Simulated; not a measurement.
Geometry relaxation, with input and output: PbSe (part 1 of 2)

PbSe (4 atoms in the cell), computed with DFT r2SCAN, scalar-relativistic, plane waves, PAW, no spin polarisation.

The structure derives from a Materials Project entry.

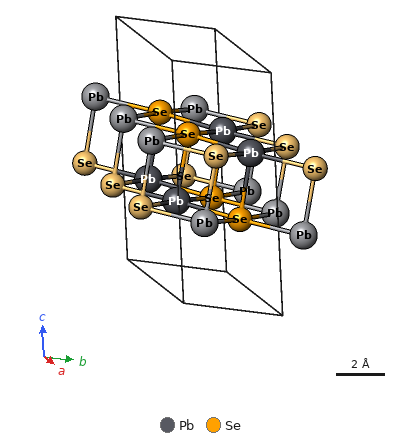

*The starting structure (ball-and-stick view of the 2 × 1 repeat of the cell, with the vacuum cut short, seen slightly off an axis; neighbours outside the cell are drawn fainter).*

Near neighbours in the crystal (not all of them lie inside the picture): Pb has 5 Se at 2.89 to 3.24 Å; Se has 5 Pb at 2.89 to 3.24 Å.

**Input file**
```yaml
crystal:
  lattice:
    - [4.4148901116, 0.0, 0.0]
    - [-0.0103110245, 4.4148780708, 0.0]
    - [-2.2022895435, -2.2074390355, 12.0007994136]
  atoms:
    - { symbol: Pb, position: [0.185454, 0.19981, 0.382376] }
    - { symbol: Pb, position: [0.80684, 0.807304, 0.618443] }
    - { symbol: Se, position: [0.684266, 0.699895, 0.377965] }
    - { symbol: Se, position: [0.287332, 0.323146, 0.623194] }
basis:
  ecutwfc: 500
  ecutrho_ratio: 4
kpoints:
  mp_grid: { grid: [8, 8, 8] }
hamiltonian:
  xc: r2scan
scf:
  occupations: { method: gaussian, width: 0.05 }
output:
  forces: true
  stress: true
  eigenvalues: true
relax:
  f_tol: 0.02
  max_steps: 40
  cell: { stress_tol: 0.2, fix: [volume] }
```

Run as:
```bash
dft run input.yaml --threads 4 --pin off --max-ram 9216MiB --backend cpu --events-out ev --progress --plain --runs-dir out
```

**Log**
```
Engine: dft, aarch64-unknown-linux-gnu
Pseudopotentials: kind: paw
Pseudopotential: Pb, paw, valence charge 14, recommended cutoff 500 eV (meta_gga), Pb.paw
Pseudopotential: Se, paw, valence charge 16, recommended cutoff 500 eV (meta_gga), Se.paw
Functional definition: r2SCAN
  parameter k0 = 0.174
  parameter k1 = 0.065
  parameter a1 = 4.9479
  exchange = r2scan_x(k0 = k0, k1 = k1, a1 = a1)
  correlation = r2scan_c
Crystal: 4 atoms, lattice volume = 233.910 Å³
Basis set: ecut = 500 eV, 5879 PW (Γ), exchange–correlation on 144×144×384 points (64 copies of the dense FFT grid, shifted against one another)
Bands: 36, of which v1, the nominal top of the filled ones, is band 30 counted from 1 (29 counted from 0)
Symmetry: 1 space group operations
Space group: P1 (ITA 1), of the structure as read, at distance tolerance 6.2e-5 Å
k-points: 260 of 512 (time reversal used)
Non-local potential: Pb, projectors of the file, l = 0: 2, l = 1: 2, l = 2: 2, l = 3: 2
Non-local potential: Se, projectors of the file, l = 0: 2, l = 1: 2, l = 2: 3, l = 3: 1
PAW form: soft (Blöchl's): semilocal exchange-correlation on the pseudo side does not see the compensation charge
PAW frozen core: Pb, regenerated for the run's functional (the file was generated under x = pbe(κ = 0.804, μ = 0.2195149727645171), c = pbe(β = 0.06672455060314922))
PAW frozen core: Se, regenerated for the run's functional (the file was generated under x = pbe(κ = 0.804, μ = 0.2195149727645171), c = pbe(β = 0.06672455060314922))
PAW one-centre angular grid: Pb, 590 points (default); XC on 160 Gauss nodes
PAW one-centre angular grid: Se, 590 points (default); XC on 160 Gauss nodes
Initial density: superposition of atomic densities (neutral atoms: chi_scale 0, normalization atom), corrected by the library's trained network
Initial wavefunctions: pseudopotential atomic-orbital guess
Functional: x = r2scan, c = r2scan; τ floored in thin density (d = 2e-4 eV/Å³)
SCF iter   1: F=—  HF=-34800.230819 eV  |F-HF|=—  |Δ(HF+E_count)|=         —  Δρ=4.65e-3  dr2=7.45e-2  dr2_τ=9.52e-3  ethr=1.77e-3  ⟨swp⟩=8.1  Hψ=44110  notcnv=0  defer=4
preconditioner: auto → Resta (q_TF=auto, 2.175 Å⁻¹)  ε∞=2.1  [insulator: Δε(μ)=1.876 eV  Ē_g=14.879 eV  σ=0.050 eV  W_gap=1.00  n_scr=44 (ndim 8)  ℏωp=15.4 eV  f_vac=0.461  D(μ)=0.00/eV (n_scr^D=0)  ε∞_Penn≈2.1  vacuum switching on, ρ_ref=1.6e-2 e/Å³]
SCF iter   2: F=—  HF=-34800.220283 eV  |F-HF|=—  |Δ(HF+E_count)|=   1.05e-2  Δρ=1.67e-3  dr2=6.42e-3  dr2_τ=5.96e-4  ethr=1.24e-4  ⟨swp⟩=3.0  Hψ=20345  notcnv=0  defer=455
SCF iter   3: F=—  HF=-34800.221154 eV  |F-HF|=—  |Δ(HF+E_count)|=   8.71e-4  Δρ=5.50e-4  dr2=9.21e-4  dr2_τ=3.32e-5  ethr=1.07e-5  ⟨swp⟩=2.0  Hψ=14820  notcnv=0  defer=455
SCF iter   4: F=—  HF=-34800.221620 eV  |F-HF|=—  |Δ(HF+E_count)|=   4.66e-4  Δρ=2.10e-4  dr2=8.92e-5  dr2_τ=2.98e-6  ethr=1.54e-6  ⟨swp⟩=2.0  Hψ=11454  notcnv=0  defer=455
SCF iter   5: F=—  HF=-34800.221779 eV  |F-HF|=—  |Δ(HF+E_count)|=   1.59e-4  Δρ=4.41e-5  dr2=1.93e-5  dr2_τ=2.75e-7  ethr=1.49e-7  ⟨swp⟩=2.0  Hψ=11648  notcnv=0  defer=455
SCF iter   6: F=—  HF=-34800.221779 eV  |F-HF|=—  |Δ(HF+E_count)|=   2.37e-7  Δρ=2.23e-5  dr2=3.31e-6  dr2_τ=6.45e-8  ethr=3.22e-8  ⟨swp⟩=2.0  Hψ=10397  notcnv=0  defer=455
SCF iter   7: F=—  HF=-34800.221781 eV  |F-HF|=—  |Δ(HF+E_count)|=   1.85e-6  Δρ=7.03e-6  dr2=2.03e-7  dr2_τ=9.04e-9  ethr=5.51e-9  ⟨swp⟩=2.0  Hψ=11070  notcnv=0  defer=455
SCF iter   8: F=-34800.221781 eV  HF=-34800.221781 eV  |F-HF|=1.87e-8  |Δ(HF+E_count)|=   3.01e-7  Δρ=2.45e-6  dr2=1.63e-8  dr2_τ=4.82e-10  ethr=1.67e-10  ⟨swp⟩=10.5  Hψ=43166  notcnv=0
SCF 1 converged in 8 iterations: F = -34800.221781 eV  dr2 = 1.63e-8
  greatest PAW one-centre occupation: 1.000 electrons in one spin orbital (limit 2), on the Se atom at site 3 (counted from 0), in its partial waves of l = 2
relax step   1: F+E_penalty+E_count = -34800.22178131 eV  Δ(F+E_penalty+E_count) = +0.000e0 eV  max|allowed force component| = 3.872e-1 eV/Å  Δτ_max = 0.0000 Å  P = -0.905 GPa  Ω = 233.910 Å³  fix = [volume]  reactions: volume -0.905 GPa  (8 SCF iters, dr2 threshold 1.00e-7 eV, accepted)
Basis set: ecut = 500 eV, 5877 PW (Γ), exchange–correlation on 144×144×384 points (64 copies of the dense FFT grid, shifted against one another)
Initial density: handed on by an earlier stage of this run
Initial wavefunctions: those handed on with the density
iter 1 solved again at ethr=8.61e-5 eV; its pass at ethr=3.10e-3 eV (dr2=5.17e-2 eV) is discarded
SCF iter   1: F=—  HF=-34799.683299 eV  |F-HF|=—  |Δ(HF+E_count)|=         —  Δρ=3.55e-3  dr2=5.48e-2  dr2_τ=4.95e-1  ethr=8.61e-5  ⟨swp⟩=1.7  Hψ=49157  notcnv=0
preconditioner: auto → Resta (q_TF=auto, 2.175 Å⁻¹)  ε∞=2.0  [insulator: Δε(μ)=1.800 eV  Ē_g=15.015 eV  σ=0.050 eV  W_gap=1.00  n_scr=44 (ndim 8)  ℏωp=15.4 eV  f_vac=0.484  D(μ)=0.00/eV (n_scr^D=0)  ε∞_Penn≈2.0  vacuum switching on, ρ_ref=1.6e-2 e/Å³]
SCF iter   2: F=—  HF=-34800.250862 eV  |F-HF|=—  |Δ(HF+E_count)|=   5.68e-1  Δρ=2.29e-3  dr2=2.50e-2  dr2_τ=2.82e-4  ethr=8.61e-5  ⟨swp⟩=3.1  Hψ=19966  notcnv=0  defer=6
SCF iter   3: F=—  HF=-34800.247374 eV  |F-HF|=—  |Δ(HF+E_count)|=   3.49e-3  Δρ=1.23e-3  dr2=4.43e-3  dr2_τ=1.32e-4  ethr=4.16e-5  ⟨swp⟩=2.3  Hψ=16128  notcnv=0  defer=13
SCF iter   4: F=—  HF=-34800.248291 eV  |F-HF|=—  |Δ(HF+E_count)|=   9.18e-4  Δρ=3.15e-4  dr2=3.29e-4  dr2_τ=1.32e-5  ethr=7.39e-6  ⟨swp⟩=2.0  Hψ=15860  notcnv=0  defer=14
SCF iter   5: F=—  HF=-34800.248346 eV  |F-HF|=—  |Δ(HF+E_count)|=   5.47e-5  Δρ=1.27e-4  dr2=1.00e-4  dr2_τ=1.48e-6  ethr=5.48e-7  ⟨swp⟩=2.0  Hψ=16644  notcnv=0  defer=16
SCF iter   6: F=—  HF=-34800.248340 eV  |F-HF|=—  |Δ(HF+E_count)|=   6.21e-6  Δρ=6.78e-5  dr2=2.83e-5  dr2_τ=3.52e-7  ethr=1.67e-7  ⟨swp⟩=2.9  Hψ=15480  notcnv=0  defer=16
SCF iter   7: F=—  HF=-34800.248339 eV  |F-HF|=—  |Δ(HF+E_count)|=   1.16e-6  Δρ=3.13e-5  dr2=3.13e-6  dr2_τ=7.03e-8  ethr=4.72e-8  ⟨swp⟩=2.1  Hψ=11022  notcnv=0  defer=18
SCF iter   8: F=-34800.248340 eV  HF=-34800.248340 eV  |F-HF|=5.03e-8  |Δ(HF+E_count)|=   9.19e-7  Δρ=9.27e-6  dr2=2.13e-7  dr2_τ=7.00e-9  ethr=6.67e-10  ⟨swp⟩=4.7  Hψ=39904  notcnv=0
SCF 2 converged in 8 iterations: F = -34800.248340 eV  dr2 = 2.13e-7
relax step   2: F+E_penalty+E_count = -34800.24833971 eV  Δ(F+E_penalty+E_count) = -2.656e-2 eV  max|allowed force component| = 3.648e-1 eV/Å  Δτ_max = 0.1282 Å  P = +0.472 GPa  Ω = 233.910 Å³  energy of the carried Pulay correction = -6.602e-19 eV  fix = [volume]  reactions: volume +0.472 GPa  (8 SCF iters, dr2 threshold 4.00e-7 eV, accepted)
iter 1 solved again at ethr=1.89e-5 eV; its pass at ethr=3.10e-3 eV (dr2=1.13e-2 eV) is discarded
SCF iter   1: F=—  HF=-34800.115141 eV  |F-HF|=—  |Δ(HF+E_count)|=         —  Δρ=1.88e-3  dr2=1.17e-2  dr2_τ=2.10e-1  ethr=1.89e-5  ⟨swp⟩=2.0  Hψ=46353  notcnv=0
preconditioner: auto → Resta (q_TF=auto, 2.175 Å⁻¹)  ε∞=2.1  [insulator: Δε(μ)=1.949 eV  Ē_g=14.931 eV  σ=0.050 eV  W_gap=1.00  n_scr=44 (ndim 8)  ℏωp=15.4 eV  f_vac=0.476  D(μ)=0.00/eV (n_scr^D=0)  ε∞_Penn≈2.1  vacuum switching on, ρ_ref=1.6e-2 e/Å³]
SCF iter   2: F=—  HF=-34800.269115 eV  |F-HF|=—  |Δ(HF+E_count)|=   1.54e-1  Δρ=1.12e-3  dr2=4.88e-3  dr2_τ=1.41e-4  ethr=1.89e-5  ⟨swp⟩=3.1  Hψ=19444  notcnv=0  defer=4
SCF iter   3: F=—  HF=-34800.268850 eV  |F-HF|=—  |Δ(HF+E_count)|=   2.65e-4  Δρ=6.38e-4  dr2=9.88e-4  dr2_τ=3.38e-5  ethr=8.13e-6  ⟨swp⟩=3.0  Hψ=14906  notcnv=0  defer=4
SCF iter   4: F=—  HF=-34800.269258 eV  |F-HF|=—  |Δ(HF+E_count)|=   4.08e-4  Δρ=1.33e-4  dr2=5.76e-5  dr2_τ=2.91e-6  ethr=1.65e-6  ⟨swp⟩=2.1  Hψ=14869  notcnv=0  defer=4
SCF iter   5: F=—  HF=-34800.269320 eV  |F-HF|=—  |Δ(HF+E_count)|=   6.28e-5  Δρ=6.50e-5  dr2=3.67e-5  dr2_τ=6.46e-7  ethr=9.59e-8  ⟨swp⟩=2.0  Hψ=17152  notcnv=0  defer=4
SCF iter   6: F=—  HF=-34800.269317 eV  |F-HF|=—  |Δ(HF+E_count)|=   3.38e-6  Δρ=3.44e-5  dr2=5.36e-6  dr2_τ=1.05e-7  ethr=6.12e-8  ⟨swp⟩=2.0  Hψ=10661  notcnv=0  defer=4
SCF iter   7: F=—  HF=-34800.269317 eV  |F-HF|=—  |Δ(HF+E_count)|=   6.69e-8  Δρ=1.51e-5  dr2=5.88e-7  dr2_τ=1.01e-8  ethr=8.94e-9  ⟨swp⟩=2.1  Hψ=11215  notcnv=0  defer=4
SCF iter   8: F=-34800.269317 eV  HF=-34800.269317 eV  |F-HF|=9.65e-9  |Δ(HF+E_count)|=   1.95e-7  Δρ=3.30e-6  dr2=2.60e-8  dr2_τ=1.39e-9  ethr=6.67e-10  ⟨swp⟩=6.7  Hψ=39071  notcnv=0
SCF 3 converged in 8 iterations: F = -34800.269317 eV  dr2 = 2.60e-8
relax step   3: F+E_penalty+E_count = -34800.26931715 eV  Δ(F+E_penalty+E_count) = -2.098e-2 eV  max|allowed force component| = 5.213e-2 eV/Å  Δτ_max = 0.0640 Å  P = -0.156 GPa  Ω = 233.910 Å³  energy of the carried Pulay correction = +1.320e-18 eV  fix = [volume]  reactions: volume -0.156 GPa  (8 SCF iters, dr2 threshold 4.00e-7 eV, accepted)
iter 1 solved again at ethr=3.57e-6 eV; its pass at ethr=3.10e-3 eV (dr2=2.14e-3 eV) is discarded
SCF iter   1: F=—  HF=-34800.213575 eV  |F-HF|=—  |Δ(HF+E_count)|=         —  Δρ=7.82e-4  dr2=2.21e-3  dr2_τ=4.75e-2  ethr=3.57e-6  ⟨swp⟩=3.0  Hψ=47307  notcnv=0
preconditioner: auto → Resta (q_TF=auto, 2.175 Å⁻¹)  ε∞=2.1  [insulator: Δε(μ)=1.907 eV  Ē_g=14.947 eV  σ=0.050 eV  W_gap=1.00  n_scr=44 (ndim 8)  ℏωp=15.4 eV  f_vac=0.479  D(μ)=0.00/eV (n_scr^D=0)  ε∞_Penn≈2.1  vacuum switching on, ρ_ref=1.6e-2 e/Å³]
SCF iter   2: F=—  HF=-34800.271343 eV  |F-HF|=—  |Δ(HF+E_count)|=   5.78e-2  Δρ=6.91e-4  dr2=1.47e-3  dr2_τ=1.53e-5  ethr=3.57e-6  ⟨swp⟩=3.0  Hψ=16713  notcnv=0
SCF iter   3: F=—  HF=-34800.271313 eV  |F-HF|=—  |Δ(HF+E_count)|=   2.99e-5  Δρ=4.43e-4  dr2=4.86e-4  dr2_τ=1.03e-5  ethr=2.46e-6  ⟨swp⟩=2.3  Hψ=13943  notcnv=0
SCF iter   4: F=—  HF=-34800.271410 eV  |F-HF|=—  |Δ(HF+E_count)|=   9.70e-5  Δρ=2.47e-4  dr2=1.31e-4  dr2_τ=3.29e-6  ethr=8.10e-7  ⟨swp⟩=2.1  Hψ=14144  notcnv=0
SCF iter   5: F=—  HF=-34800.271544 eV  |F-HF|=—  |Δ(HF+E_count)|=   1.34e-4  Δρ=1.37e-4  dr2=1.01e-4  dr2_τ=5.03e-7  ethr=2.18e-7  ⟨swp⟩=2.0  Hψ=14792  notcnv=0
SCF iter   6: F=—  HF=-34800.271530 eV  |F-HF|=—  |Δ(HF+E_count)|=   1.40e-5  Δρ=8.00e-5  dr2=2.48e-5  dr2_τ=7.85e-8  ethr=1.69e-7  ⟨swp⟩=1.4  Hψ=9571  notcnv=0
SCF iter   7: F=—  HF=-34800.271526 eV  |F-HF|=—  |Δ(HF+E_count)|=   3.39e-6  Δρ=2.23e-5  dr2=2.02e-6  dr2_τ=1.48e-8  ethr=4.13e-8  ⟨swp⟩=2.0  Hψ=14164  notcnv=0
SCF iter   8: F=—  HF=-34800.271526 eV  |F-HF|=—  |Δ(HF+E_count)|=   1.30e-7  Δρ=7.01e-6  dr2=1.86e-7  dr2_τ=1.82e-9  ethr=3.36e-9  ⟨swp⟩=2.0  Hψ=14457  notcnv=0
SCF iter   9: F=-34800.271526 eV  HF=-34800.271526 eV  |F-HF|=2.71e-9  |Δ(HF+E_count)|=   7.38e-9  Δρ=2.05e-6  dr2=1.48e-8  dr2_τ=1.55e-10  ethr=2.83e-10  ⟨swp⟩=4.8  Hψ=32702  notcnv=0
SCF 4 converged in 9 iterations: F = -34800.271526 eV  dr2 = 1.48e-8
relax step   4: F+E_penalty+E_count = -34800.27152625 eV  Δ(F+E_penalty+E_count) = -2.209e-3 eV  max|allowed force component| = 4.278e-3 eV/Å  Δτ_max = 0.0401 Å  P = -0.027 GPa  Ω = 233.910 Å³  energy of the carried Pulay correction = +1.320e-18 eV  fix = [volume]  reactions: volume -0.027 GPa  (9 SCF iters, dr2 threshold 1.70e-7 eV, accepted)
Basis set: ecut = 500 eV, 5879 PW (Γ), exchange–correlation on 144×128×384 points (64 copies of the dense FFT grid, shifted against one another)
Initial wavefunctions: pseudopotential atomic-orbital guess (no wavefunctions were taken with the density)
iter 1 solved again at ethr=1.74e-7 eV; its pass at ethr=3.10e-3 eV (dr2=1.05e-4 eV) is discarded
SCF iter   1: F=—  HF=-34800.271113 eV  |F-HF|=—  |Δ(HF+E_count)|=         —  Δρ=2.68e-5  dr2=6.23e-8  dr2_τ=4.12e-8  ethr=1.74e-7  ⟨swp⟩=3.3  Hψ=67022  notcnv=0
eigensolver tolerance schedule: the retry pair's looser diagonalisation over-reported the residual by 1678.75 of it (diagonalisation noise at 0.10 of the residual, at the tolerance the schedule requests for it); recorded, not acted on — ethr = c·dr2/N_el stays at c = 1.0e-1
preconditioner: auto → Resta (q_TF=auto, 2.175 Å⁻¹)  ε∞=2.1  [insulator: Δε(μ)=1.917 eV  Ē_g=14.950 eV  σ=0.050 eV  W_gap=1.00  n_scr=44 (ndim 8)  ℏωp=15.4 eV  f_vac=0.479  D(μ)=0.00/eV (n_scr^D=0)  ε∞_Penn≈2.1  vacuum switching on, ρ_ref=1.6e-2 e/Å³]
SCF iter   2: F=—  HF=-34800.271283 eV  |F-HF|=—  |Δ(HF+E_count)|=   1.70e-4  Δρ=1.34e-5  dr2=3.25e-8  dr2_τ=9.27e-7  ethr=1.04e-10  ⟨swp⟩=4.1  Hψ=24009  notcnv=0
SCF iter   3: F=—  HF=-34800.271450 eV  |F-HF|=—  |Δ(HF+E_count)|=   1.67e-4  Δρ=5.55e-6  dr2=1.00e-8  dr2_τ=6.71e-8  ethr=5.42e-11  ⟨swp⟩=3.9  Hψ=21861  notcnv=0
SCF iter   4: F=—  HF=-34800.271507 eV  |F-HF|=—  |Δ(HF+E_count)|=   5.66e-5  Δρ=2.20e-6  dr2=3.12e-9  dr2_τ=6.92e-9  ethr=1.67e-11  ⟨swp⟩=4.0  Hψ=18610  notcnv=0
SCF iter   5: F=—  HF=-34800.271525 eV  |F-HF|=—  |Δ(HF+E_count)|=   1.88e-5  Δρ=4.14e-7  dr2=1.24e-9  dr2_τ=1.52e-10  ethr=5.19e-12  ⟨swp⟩=4.0  Hψ=18508  notcnv=0
SCF iter   6: F=-34800.271526 eV  HF=-34800.271526 eV  |F-HF|=1.10e-9  |Δ(HF+E_count)|=   3.92e-7  Δρ=1.36e-7  dr2=2.86e-10  dr2_τ=2.56e-12  ethr=1.07e-12  ⟨swp⟩=10.1  Hψ=45687  notcnv=0
SCF 5 converged in 6 iterations: F = -34800.271526 eV  dr2 = 2.86e-10
relax step   5: F+E_penalty+E_count = -34800.27152575 eV  Δ(F+E_penalty+E_count) = +4.995e-7 eV  max|allowed force component| = 4.291e-3 eV/Å  Δτ_max = 0.0000 Å  P = -0.027 GPa  Ω = 233.910 Å³  fix = [volume]  reactions: volume -0.027 GPa  stress off target by 3.46e-2 GPa on what of the cell is left free  SCF on the basis re-selected at this cell (its energy is not comparable with the rows above)  (6 SCF iters)
```

The r2SCAN fixed-volume relaxation behind this (4 atoms in its input) took 9.8 min of wall time on 4 threads of Arm Neoverse V1, with a peak memory of 2.5 GiB. The host was shared, and the program was a development build.
